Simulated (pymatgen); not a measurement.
# MgH₂O₂: X-ray and neutron lines compared

MgH₂O₂ in the monoclinic space group C2; a = 5.515 Å, b = 3.170 Å, c = 4.890 Å and β = 94.9° (computed by DFT). The two patterns below are simulations from the same structure, for X-rays of 0.7293 Å and neutrons of 2.0775 Å (without magnetic scattering). The axis Q = 4π sin θ/λ doesn’t depend on the wavelength, so lines of the same planes stand at the same place.

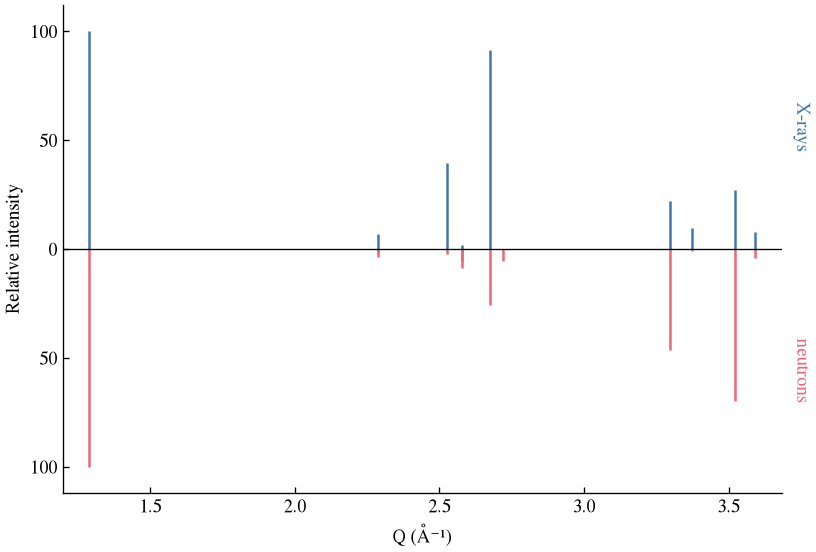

(001), at d = 4.872 Å, is the strongest line with both in the range shown. (112) goes from 27 % with X-rays to 70 % with neutrons. (111) goes from 91 % with X-rays to 26 % with neutrons. X-rays scatter from electrons, so Mg with 12 of them outweighs H with 1, and the atoms' scattering falls off towards high Q. Neutrons scatter from nuclei, without such a fall-off, and with scattering lengths that have nothing to do with the number of electrons: 5.4 fm for Mg, 5.8 fm for O and −3.7 fm for H. The negative sign of H means a phase opposite to that of the other nuclei. The X-ray pattern was computed with B factors of 1.1 to 1.5 Å², the neutron pattern with the atoms at rest. Both patterns are scaled to their strongest line in the range shown; lines under about 1 % are missing. Whether MgH₂O₂ takes this structure at room conditions isn't tested here.

Wall times of the underlying runs (pymatgen, MgH2O2), all on 1 thread of Intel Xeon 6975P-C (Granite Rapids), shared host:

| run | wall time |
| --- | --- |
| X-ray powder pattern | 2.6 s |
| neutron powder pattern | 3.2 s |
